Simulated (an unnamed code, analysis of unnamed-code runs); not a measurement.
# A hop of Mg in Mg2NCl (R-3m), charge +2, part 2 of 3

Wanted: path and barrier of a jump of Mg in Mg2NCl (R-3m) at charge +2. The case: Mg_i by the interstitialcy path, in a cell of 72 host atoms with 1 Mg put in.

unnamed code; plane-wave PAW DFT, PBEsol; nudged elastic band between two relaxed defect structures at fixed charge in a uniform background.

So far: Starting point; Relaxation of the start point, charge +2.

**3. Relaxation of the end point, charge +2**

Level of this step: plane-wave PAW DFT, PBEsol; relaxation of all atoms of a defect supercell at fixed charge in a uniform background (unnamed code).

The end point is relaxed in the same cell and settings, so that the two energies compare. Atoms more than 3.2 Å from the middle of the hop start where the first relaxation left them, the nearer ones on or close to their ideal places, with small random displacements.

qp2.end/input.yaml

```yaml
crystal:
  lattice:
    - [-4.93049287, 8.53986416, 0.0]
    - [-9.86098574, 0.0, 0.0]
    - [-3.28699525, 1.89774759, 11.86390252]
  atoms:
    - { symbol: Mg, position: [0.25432649, 0.25465647, 0.3406524] }
    - { symbol: Mg, position: [0.07456043, 0.07487964, 0.16413875] }
    - { symbol: "N", position: [0.16598226, 0.16623418, 0.25093595] }
    - { symbol: Cl, position: [0.00075252, 0.00019317, -0.00494678] }
    - { symbol: Mg, position: [0.25689484, 0.25714704, 0.83039389] }
    - { symbol: Mg, position: [0.07628145, 0.07643403, 0.65842091] }
    - { symbol: "N", position: [0.16747667, 0.16768173, 0.74426998] }
    - { symbol: Cl, position: [0.00064025, 0.00054349, 0.49704864] }
    - { symbol: Mg, position: [0.25492736, 0.59751641, 0.34064198] }
    - { symbol: Mg, position: [0.0713644, 0.40797308, 0.16976596] }
    - { symbol: "N", position: [0.16409758, 0.49978811, 0.25509381] }
    - { symbol: Cl, position: [0.0002322, 0.33463187, -0.00433798] }
    - { symbol: Mg, position: [0.0387, 0.7054, 0.8257] }
    - { symbol: Mg, position: [0.07640454, 0.40669244, 0.65847597] }
    - { symbol: "N", position: [0.16666667, 0.5, 0.75] }
    - { symbol: Cl, position: [-0.00080457, 0.33373658, 0.49827669] }
    - { symbol: Mg, position: [0.25714507, 0.92744116, 0.33518212] }
    - { symbol: Mg, position: [0.0714087, 0.7402752, 0.1699367] }
    - { symbol: "N", position: [0.16632388, 0.83384305, 0.25166756] }
    - { symbol: Cl, position: [0.0, 0.66666667, 0.0] }
    - { symbol: Mg, position: [0.25679852, 0.93212401, 0.83045262] }
    - { symbol: Mg, position: [0.06927579, 0.74750456, 0.65176842] }
    - { symbol: "N", position: [0.16666667, 0.83333333, 0.75] }
    - { symbol: Cl, position: [-0.0003304, 0.66748826, 0.49720697] }
    - { symbol: Mg, position: [0.59717982, 0.25526467, 0.34062837] }
    - { symbol: Mg, position: [0.40773832, 0.07160881, 0.1697684] }
    - { symbol: "N", position: [0.4995075, 0.16446932, 0.25497827] }
    - { symbol: Cl, position: [0.33486965, -7.678e-05, -0.00447731] }
    - { symbol: Mg, position: [0.59226681, 0.25893348, 0.83479935] }
    - { symbol: Mg, position: [0.4065091, 0.07657111, 0.65844654] }
    - { symbol: "N", position: [0.5004772, 0.16537745, 0.74215755] }
    - { symbol: Cl, position: [0.33368684, -0.00073697, 0.49824198] }
    - { symbol: Mg, position: [0.59261429, 0.59287979, 0.33780849] }
    - { symbol: Mg, position: [0.40220006, 0.40267975, 0.18919572] }
    - { symbol: "N", position: [0.49939654, 0.49968074, 0.25642604] }
    - { symbol: Cl, position: [0.33333333, 0.33333333, 0.0] }
    - { symbol: Mg, position: [0.59226681, 0.59226681, 0.83479935] }
    - { symbol: Mg, position: [0.40773319, 0.40773319, 0.66520065] }
    - { symbol: "N", position: [0.5, 0.5, 0.75] }
    - { symbol: Cl, position: [0.33312464, 0.33323253, 0.49931226] }
    - { symbol: Mg, position: [0.59201739, 0.92426611, 0.33682882] }
    - { symbol: Mg, position: [0.40803745, 0.74048235, 0.17045314] }
    - { symbol: "N", position: [0.50036355, 0.83261546, 0.25189472] }
    - { symbol: Cl, position: [0.33333333, 0.66666667, 0.0] }
    - { symbol: Mg, position: [0.59313931, 0.92736484, 0.8285169] }
    - { symbol: Mg, position: [0.40773319, 0.74106652, 0.66520065] }
    - { symbol: "N", position: [0.5006382, 0.8380231, 0.74263148] }
    - { symbol: Cl, position: [0.33526624, 0.66370822, 0.50601014] }
    - { symbol: Mg, position: [0.92711799, 0.25742407, 0.33523577] }
    - { symbol: Mg, position: [0.74003146, 0.07170381, 0.1699584] }
    - { symbol: "N", position: [0.83355861, 0.16657331, 0.25172752] }
    - { symbol: Cl, position: [0.66615042, 0.00594548, -0.00674983] }
    - { symbol: Mg, position: [0.93185544, 0.2570508, 0.83044495] }
    - { symbol: Mg, position: [0.7474773, 0.06931679, 0.65163734] }
    - { symbol: "N", position: [0.83806925, 0.16580072, 0.74192725] }
    - { symbol: Cl, position: [0.66737662, -0.0002598, 0.49715945] }
    - { symbol: Mg, position: [0.92397053, 0.59227914, 0.336868] }
    - { symbol: Mg, position: [0.74023942, 0.40824518, 0.17048235] }
    - { symbol: "N", position: [0.83235478, 0.5005937, 0.25191487] }
    - { symbol: Cl, position: [0.66666667, 0.33333333, 0.0] }
    - { symbol: Mg, position: [0.9271181, 0.59342447, 0.82854348] }
    - { symbol: Mg, position: [0.74700263, 0.40495236, 0.66368054] }
    - { symbol: "N", position: [0.83786676, 0.50083381, 0.74267161] }
    - { symbol: Cl, position: [0.66367555, 0.33531447, 0.50593472] }
    - { symbol: Mg, position: [0.92681285, 0.92709694, 0.33465045] }
    - { symbol: Mg, position: [0.7403411, 0.74049729, 0.16712047] }
    - { symbol: "N", position: [0.83233588, 0.83263357, 0.25151406] }
    - { symbol: Cl, position: [0.66691748, 0.66683747, -0.0056322] }
    - { symbol: Mg, position: [0.92698964, 0.92719031, 0.82845522] }
    - { symbol: Mg, position: [0.74717855, 0.74726751, 0.65234063] }
    - { symbol: "N", position: [0.83446414, 0.83462152, 0.74331573] }
    - { symbol: Cl, position: [0.66312547, 0.66319515, 0.50600765] }
    - { symbol: Mg, position: [0.259062, 0.592395, 0.834222] }
total_charge: 2
basis:
  ecutwfc: 420
  xc_grid: 2
hamiltonian:
  xc: pbesol
kpoints:
  mp_grid: { grid: [1, 1, 1], shift: [0.25, 0.25, 0.25] }
scf:
  occupations: { method: fixed }
  max_iter: 120
output:
  forces: true
relax:
  f_tol: 0.02
  max_steps: 70
  random_displacement: { amplitude: 0.01, seed: 2868 }
```

The run is started by

```bash
dft run input.yaml --threads 32 --pin off --max-ram 131891MiB --backend cuda --events-out ev --progress --plain --runs-dir out
```

Numbers of over 12 decimals in the logs are rounded to 6 here.

What it wrote:

```text
[...]
Crystal: 73 atoms, lattice volume = 999.077 Å³
Basis set: ecut = 420 eV, 19563 PW (Γ), exchange–correlation on 144×144×180 points (8 copies of the dense FFT grid, shifted against one another)
Bands: 365, of which v1, the nominal top of the filled ones, is band 292 counted from 1 (291 counted from 0)
[...]
k-points: 1
[...]
SCF iter   1: F=—  HF=-96746.224879 eV  |F-HF|=—  |Δ(HF+E_count)|=         —  Δρ=7.94e-3  dr2=7.90e-1  ethr=1.77e-3  ⟨swp⟩=6.0  Hψ=1071  notcnv=0  defer=70
[...]
SCF iter   2: F=—  HF=-96745.999665 eV  |F-HF|=—  |Δ(HF+E_count)|=   2.25e-1  Δρ=3.60e-3  dr2=2.16e-1  ethr=1.35e-4  ⟨swp⟩=3.0  Hψ=538  notcnv=0  defer=71
[...]
SCF 1 converged in 7 iterations: F = -96745.906528 eV  dr2 = 3.95e-6
[...]
relax step   1: F+E_penalty+E_count = -96745.90652755 eV  Δ(F+E_penalty+E_count) = +0.000e0 eV  max|allowed force component| = 9.025e0 eV/Å  Δτ_max = 0.0000 Å  (7 SCF iters, dr2 threshold 1.00e-5 eV,  [...]
[...]
SCF 9 converged in 3 iterations: F = -96753.500081 eV  dr2 = 3.86e-8
[...]
SCF converged after 3 iterations
[...]
```

Run time: 6.6 s. Hardware: 1 × NVIDIA GB200 with 32 threads of Arm Neoverse V2, shared host; peak memory 1.4 GiB.

The steps of the relaxation:

| step | energy less that of the first step (eV) | largest force component (eV/Å) |
| --- | --- | --- |
| 1 | 0.0000 | 9.0252 |
| 2 | -5.5119 | 4.1968 |
| 3 | -7.1254 | 1.0055 |
| 4 | -7.5405 | 0.3649 |
| 5 | -7.5360 | 0.3055 |
| 6 | -7.5858 | 0.0818 |
| 7 | -7.5862 | 0.1285 |
| 8 | -7.5936 | 0.0175 |
| 9 | -7.5936 | 0.0175 |

Relaxation step 5 was tried and not accepted.

The atoms that moved most (Å, from the sites as typed, ahead of the random displacement):

| atom | dx | dy | dz | length |
| --- | --- | --- | --- | --- |
| Mg61 | 0.396 | -0.232 | 0.172 | 0.490 |
| Mg69 | -0.398 | -0.217 | 0.180 | 0.488 |
| Mg73 | -0.012 | 0.454 | 0.112 | 0.468 |
| Mg34 | 0.008 | 0.002 | -0.271 | 0.272 |
| Mg22 | 0.002 | 0.066 | -0.247 | 0.255 |
| Cl20 | -0.004 | 0.003 | 0.252 | 0.252 |
| N71 | -0.002 | 0.065 | 0.167 | 0.179 |
| Mg62 | 0.002 | -0.051 | -0.136 | 0.146 |

Neighbours of Mg73 at the end:

| atom | distance (Å) |
| --- | --- |
| N39 | 1.952 |
| N23 | 2.360 |
| Mg13 | 2.363 |
| N15 | 2.383 |
| Cl44 | 2.509 |
| Cl36 | 2.515 |
| Mg46 | 2.763 |
| Mg38 | 2.776 |

Numbers from this step:

```yaml
free_energy: -96753.5001 eV
r_m_s_move_of_the_farther_half_of_the_atoms: 0.02757 Å
largest_move_from_the_ideal_geometry_of_this_structure_a_common_shift_of_the_far_atoms_taken_out: 0.4716 Å
```

The relaxation gained 7.594 eV and ended with a largest force component of 0.018 eV/Å. The end lies 0.738 eV above the start.

**4. Nudged elastic band, charge +2**

5 movable images are laid between the ends on a pair-potential path, which keeps atoms from colliding in the first guess. Each image feels the true force across the path and a spring force along it. The highest image is set to climb to the top of the path.

This step: plane-wave PAW DFT, PBEsol; nudged elastic band between two relaxed defect structures at fixed charge in a uniform background.

qp2.neb/input.yaml

```yaml
crystal:
  lattice:
    - [-4.93049287, 8.53986416, 0.0]
    - [-9.86098574, 0.0, 0.0]
    - [-3.28699525, 1.89774759, 11.86390252]
  atoms:
    - { symbol: Mg, position: [0.25443037, 0.25450863, 0.34138957] }
    - { symbol: Mg, position: [0.07466431, 0.0747318, 0.16487592] }
    - { symbol: "N", position: [0.16608613, 0.16608634, 0.25167312] }
    - { symbol: Cl, position: [0.0008564, 4.533e-05, -0.0042096] }
    - { symbol: Mg, position: [0.25699872, 0.25699921, 0.83113107] }
    - { symbol: Mg, position: [0.07638532, 0.07628619, 0.65915808] }
    - { symbol: "N", position: [0.16758055, 0.16753389, 0.74500715] }
    - { symbol: Cl, position: [0.00074412, 0.00039566, 0.49778581] }
    - { symbol: Mg, position: [0.25503124, 0.59736857, 0.34137915] }
    - { symbol: Mg, position: [0.07146828, 0.40782524, 0.17050313] }
    - { symbol: "N", position: [0.16420145, 0.49964027, 0.25583099] }
    - { symbol: Cl, position: [0.00033608, 0.33448403, -0.00360081] }
    - { symbol: Mg, position: [0.22835439, 0.61210852, 0.82054642] }
    - { symbol: Mg, position: [0.07650841, 0.4065446, 0.65921314] }
    - { symbol: "N", position: [0.16531104, 0.50050244, 0.74303534] }
    - { symbol: Cl, position: [-0.0007007, 0.33358875, 0.49901386] }
    - { symbol: Mg, position: [0.25724895, 0.92729332, 0.33591929] }
    - { symbol: Mg, position: [0.07151257, 0.74012736, 0.17067387] }
    - { symbol: "N", position: [0.16642775, 0.83369521, 0.25240473] }
    - { symbol: Cl, position: [0.00546115, 0.66626689, -0.00582767] }
    - { symbol: Mg, position: [0.2569024, 0.93197617, 0.83118979] }
    - { symbol: Mg, position: [0.06937966, 0.74735672, 0.65250559] }
    - { symbol: "N", position: [0.16580988, 0.83798878, 0.74276106] }
    - { symbol: Cl, position: [-0.00022653, 0.66734042, 0.49794414] }
    - { symbol: Mg, position: [0.59728369, 0.25511683, 0.34136554] }
    - { symbol: Mg, position: [0.4078422, 0.07146097, 0.17050557] }
    - { symbol: "N", position: [0.49961138, 0.16432148, 0.25571544] }
    - { symbol: Cl, position: [0.33497353, -0.00022462, -0.00374014] }
    - { symbol: Mg, position: [0.61228827, 0.22817712, 0.82025375] }
    - { symbol: Mg, position: [0.40661297, 0.07642327, 0.65918371] }
    - { symbol: "N", position: [0.50058108, 0.16522961, 0.74289472] }
    - { symbol: Cl, position: [0.33379072, -0.00088481, 0.49897915] }
    - { symbol: Mg, position: [0.59271816, 0.59273195, 0.33854566] }
    - { symbol: Mg, position: [0.40230394, 0.40253191, 0.18993289] }
    - { symbol: "N", position: [0.49950041, 0.4995329, 0.25716321] }
    - { symbol: Cl, position: [0.31867345, 0.31865007, 0.01219544] }
    - { symbol: Mg, position: [0.61222067, 0.612234, 0.82189405] }
    - { symbol: Mg, position: [0.40408953, 0.40407366, 0.66338381] }
    - { symbol: "N", position: [0.49406394, 0.49377388, 0.77585558] }
    - { symbol: Cl, position: [0.33322851, 0.33308469, 0.50004943] }
    - { symbol: Mg, position: [0.59212127, 0.92411827, 0.33756599] }
    - { symbol: Mg, position: [0.40814132, 0.74033451, 0.17119031] }
    - { symbol: "N", position: [0.50046742, 0.83246762, 0.25263189] }
    - { symbol: Cl, position: [0.3219146, 0.68427087, 0.01270155] }
    - { symbol: Mg, position: [0.59324318, 0.927217, 0.82925407] }
    - { symbol: Mg, position: [0.40485509, 0.7470921, 0.66435137] }
    - { symbol: "N", position: [0.50074207, 0.83787526, 0.74336865] }
    - { symbol: Cl, position: [0.33537011, 0.66356038, 0.50674731] }
    - { symbol: Mg, position: [0.92722187, 0.25727623, 0.33597294] }
    - { symbol: Mg, position: [0.74013533, 0.07155597, 0.17069557] }
    - { symbol: "N", position: [0.83366249, 0.16642547, 0.25246469] }
    - { symbol: Cl, position: [0.66625429, 0.00579764, -0.00601266] }
    - { symbol: Mg, position: [0.93195931, 0.25690296, 0.83118212] }
    - { symbol: Mg, position: [0.74758118, 0.06916895, 0.65237451] }
    - { symbol: "N", position: [0.83817312, 0.16565288, 0.74266442] }
    - { symbol: Cl, position: [0.66748049, -0.00040764, 0.49789662] }
    - { symbol: Mg, position: [0.9240744, 0.5921313, 0.33760517] }
    - { symbol: Mg, position: [0.7403433, 0.40809734, 0.17121952] }
    - { symbol: "N", position: [0.83245865, 0.50044586, 0.25265204] }
    - { symbol: Cl, position: [0.68532181, 0.32147693, 0.01251523] }
[... 2 lines left out ...]
    - { symbol: "N", position: [0.83797064, 0.50068597, 0.74340878] }
    - { symbol: Cl, position: [0.66377942, 0.33516663, 0.50667189] }
[... 2 lines left out ...]
    - { symbol: "N", position: [0.83243975, 0.83248573, 0.25225123] }
    - { symbol: Cl, position: [0.66702136, 0.66668963, -0.00489503] }
[... 2 lines left out ...]
    - { symbol: "N", position: [0.83456801, 0.83447368, 0.74405291] }
    - { symbol: Cl, position: [0.66322935, 0.66304732, 0.50674482] }
[... 1 line left out ...]
total_charge: 2
basis:
  ecutwfc: 420
  xc_grid: 2
hamiltonian:
  xc: pbesol
kpoints:
  mp_grid: { grid: [1, 1, 1], shift: [0.25, 0.25, 0.25] }
scf:
  occupations: { method: fixed }
  max_iter: 120
output:
  forces: true
neb:
  images: 5
  f_tol: 0.04
  climbing: true
  initial_path: idpp
  max_iterations: 45
  order_check: false
  final_atoms:
[... 2 lines left out ...]
    - { symbol: "N", position: [0.16715473, 0.16634345, 0.25071681] }
    - { symbol: Cl, position: [0.00033895, 0.00201786, -0.00130894] }
[... 2 lines left out ...]
    - { symbol: "N", position: [0.1665271, 0.16705287, 0.74962422] }
    - { symbol: Cl, position: [-0.00095087, 0.00183617, 0.5013034] }
[... 2 lines left out ...]
    - { symbol: "N", position: [0.16754447, 0.4990829, 0.2521342] }
    - { symbol: Cl, position: [0.00029623, 0.33314141, -0.00239314] }
[... 2 lines left out ...]
    - { symbol: "N", position: [0.16160162, 0.50560684, 0.75793346] }
    - { symbol: Cl, position: [0.00211755, 0.33266356, 0.4980568] }
[... 2 lines left out ...]
    - { symbol: "N", position: [0.16687335, 0.83301955, 0.2517421] }
    - { symbol: Cl, position: [-0.00398034, 0.66206381, 0.02182083] }
[... 2 lines left out ...]
    - { symbol: "N", position: [0.16138807, 0.82767343, 0.75901244] }
    - { symbol: Cl, position: [-0.00131204, 0.66478188, 0.5014709] }
[... 2 lines left out ...]
    - { symbol: "N", position: [0.50019045, 0.16629687, 0.25171551] }
    - { symbol: Cl, position: [0.33383751, 4.509e-05, 0.00024755] }
[... 2 lines left out ...]
    - { symbol: "N", position: [0.5008231, 0.16699821, 0.74957394] }
    - { symbol: Cl, position: [0.33144354, -0.00234006, 0.50476368] }
[... 2 lines left out ...]
    - { symbol: "N", position: [0.50064984, 0.50005634, 0.2496633] }
    - { symbol: Cl, position: [0.3356442, 0.33315298, -0.00194758] }
[... 2 lines left out ...]
    - { symbol: "N", position: [0.51071764, 0.49826497, 0.74021364] }
    - { symbol: Cl, position: [0.33178807, 0.33454266, 0.50492532] }
[... 2 lines left out ...]
    - { symbol: "N", position: [0.50021574, 0.83326387, 0.25070847] }
    - { symbol: Cl, position: [0.33583268, 0.66655599, -0.00127363] }
[... 2 lines left out ...]
    - { symbol: "N", position: [0.50077355, 0.83274191, 0.74961939] }
    - { symbol: Cl, position: [0.33582854, 0.66525492, 0.50127108] }
[... 2 lines left out ...]
    - { symbol: "N", position: [0.8339438, 0.1667835, 0.2496926] }
    - { symbol: Cl, position: [0.66701258, 0.00176842, -0.00196364] }
[... 2 lines left out ...]
    - { symbol: "N", position: [0.83212269, 0.1769121, 0.74014889] }
    - { symbol: Cl, position: [0.66834512, -0.00209255, 0.50493535] }
[... 1 line left out ...]
    - { symbol: Mg, position: [0.74117966, 0.40732457, 0.16544984] }
    - { symbol: "N", position: [0.83343067, 0.4995679, 0.250179] }
    - { symbol: Cl, position: [0.66854136, 0.33477923, -0.00703052] }
    - { symbol: Mg, position: [0.89718752, 0.56352309, 0.84361959] }
    - { symbol: Mg, position: [0.74395123, 0.41021445, 0.65277308] }
    - { symbol: "N", position: [0.83161156, 0.49789379, 0.73988188] }
    - { symbol: Cl, position: [0.66670158, 0.33289479, 0.49771195] }
    - { symbol: Mg, position: [0.92465674, 0.92742183, 0.33416047] }
    - { symbol: Mg, position: [0.73930542, 0.74128521, 0.16867985] }
    - { symbol: "N", position: [0.83296197, 0.83368151, 0.25214721] }
    - { symbol: Cl, position: [0.66692779, 0.66652768, -0.00236617] }
    - { symbol: Mg, position: [0.89857907, 0.97675061, 0.84422208] }
    - { symbol: Mg, position: [0.74012183, 0.7434924, 0.6616528] }
    - { symbol: "N", position: [0.83937036, 0.82776375, 0.75794364] }
    - { symbol: Cl, position: [0.6665763, 0.66829923, 0.49805369] }
    - { symbol: Mg, position: [0.31054077, 0.56479929, 0.84427132] }
```

What it wrote:

```text
Warning: neb: disabling space-group detection — the band's intermediate images generally break the endpoint symmetry, so the full k-mesh is solved, and no spatial operation symmetrises the density, ex [...]
[...]
Crystal: 73 atoms, lattice volume = 999.077 Å³
Basis set: ecut = 420 eV, 19563 PW (Γ), exchange–correlation on 144×144×180 points (8 copies of the dense FFT grid, shifted against one another)
Bands: 365, of which v1, the nominal top of the filled ones, is band 292 counted from 1 (291 counted from 0)
[...]
k-points: 1
[...]
SCF iter   1: F=—  HF=-96754.533863 eV  |F-HF|=—  |Δ(HF+E_count)|=         —  Δρ=7.91e-3  dr2=7.18e-1  ethr=1.77e-3  ⟨swp⟩=5.0  Hψ=1061  notcnv=0  defer=71
[...]
SCF iter   2: F=—  HF=-96754.323544 eV  |F-HF|=—  |Δ(HF+E_count)|=   2.10e-1  Δρ=3.53e-3  dr2=1.95e-1  ethr=1.23e-4  ⟨swp⟩=2.0  Hψ=518  notcnv=0  defer=71
[...]
SCF iter   9: F=-96754.238514 eV  HF=-96754.238514 eV  |F-HF|=2.62e-8  |Δ(HF+E_count)|=   1.64e-7  Δρ=2.81e-6  dr2=8.11e-8  ethr=1.71e-11  ⟨swp⟩=3.0  Hψ=1337  notcnv=0
SCF 1 converged in 9 iterations: F = -96754.238514 eV  dr2 = 8.11e-8
[...]
SCF 9 converged in 9 iterations: F = -96753.516841 eV  dr2 = 1.01e-8
[...]
SCF 11 converged in 9 iterations: F = -96753.056405 eV  dr2 = 8.30e-9
[...]
SCF 47 converged in 6 iterations: F = -96753.256990 eV  dr2 = 6.81e-8
[...]
SCF converged after 6 iterations
[...]
```

Run time: 17 s. Hardware: 1 × NVIDIA GB200 with 32 threads; peak memory 2.3 GiB; 65 s of CPU time.

The path, image by image:

| image | path (Å) | energy (eV) | Mg73: x, y, z (Å) |
| --- | --- | --- | --- |
| 0 | 0.000 | 0.0000 | -9.846, 5.690, 11.183 |
| 1 | 0.489 | 0.1310 | -9.851, 5.490, 11.069 |
| 2 | 0.978 | 0.4660 | -9.849, 5.307, 10.909 |
| 3 | 1.466 | 0.8240 | -9.849, 5.073, 10.740 |
| 4 | 1.955 | 0.9820 | -9.852, 4.798, 10.562 |
| 5 | 2.544 | 0.8510 | -9.831, 4.481, 10.298 |
| 6 | 3.133 | 0.7390 | -9.876, 4.254, 10.016 |

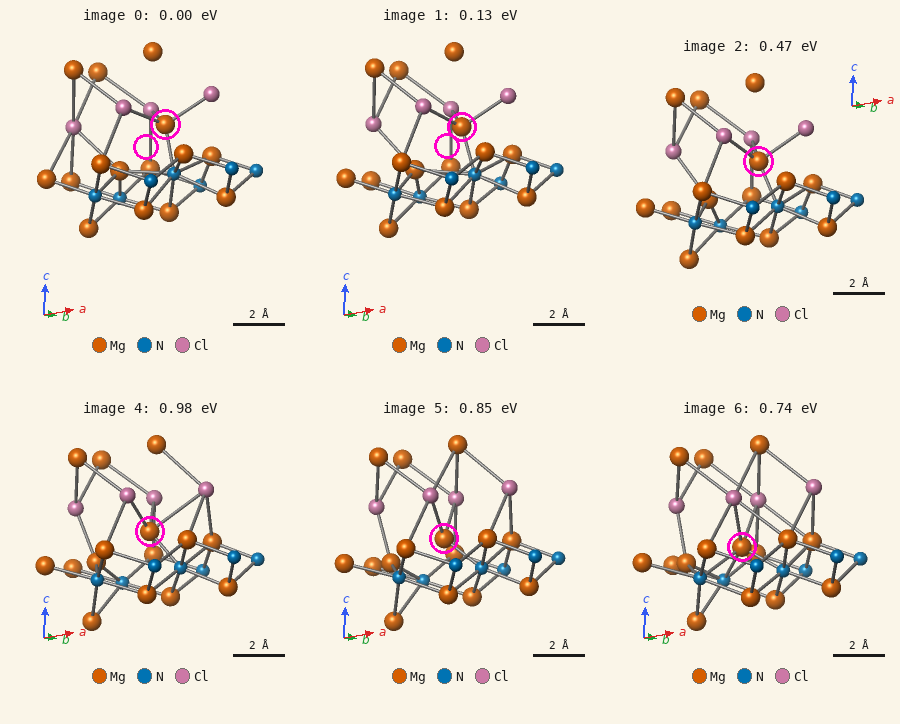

Images along the path; Mg73 is ringed. A ring with no atom in it marks the middle of the ideal hop. Bonds to atoms that aren't drawn are left out.

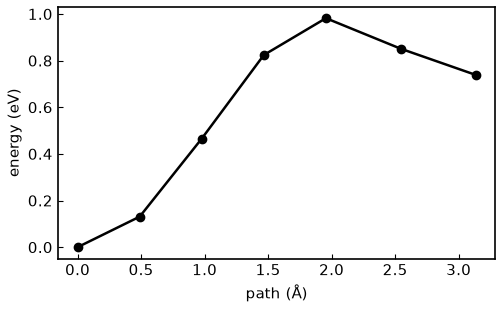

Energy along the path.

This step gave:

| Item | Value |
| --- | --- |
| free energy | -96753.2570 eV |
| barrier forward | 0.9815 eV |
| barrier backward | 0.2431 eV |
| end less start | 0.7384 eV |
| hop length | 1.851 Å |

Track of the atom that was set to move:

| image | x (Å) | y (Å) | z (Å) | nearest neighbour | distance (Å) |
| --- | --- | --- | --- | --- | --- |
| 0 | -9.846 | 5.69 | 11.18 | N | 1.978 |
| 1 | -9.851 | 5.49 | 11.07 | N | 1.963 |
| 2 | -9.849 | 5.307 | 10.91 | N | 1.951 |
| 3 | -9.849 | 5.073 | 10.74 | N | 1.944 |
| 4 | -9.852 | 4.798 | 10.56 | N | 1.944 |
| 5 | -9.831 | 4.481 | 10.3 | N | 1.95 |
| 6 | -9.876 | 4.254 | 10.02 | N | 1.952 |

The band met its tolerance of 0.04 eV/Å after 10 iterations, with image 4 on top (the start counts as 0). Mg73, which moves farthest between the ends, has 1 N at 1.98 Å and 3 Cl at 2.24 Å nearest at the start and 1 N at 1.94 Å at the top.

[end of part 2 of 3]

[Logs are printed without paths, hosts, clocks, repeated set-up lines and the standing remarks that a program may print on its own settings, such as how far it seeks lower states.]

[Hosts, paths, dates, database ids (printed as entryN), source tags and the programs' standing remarks are cut or masked in the printed files.]
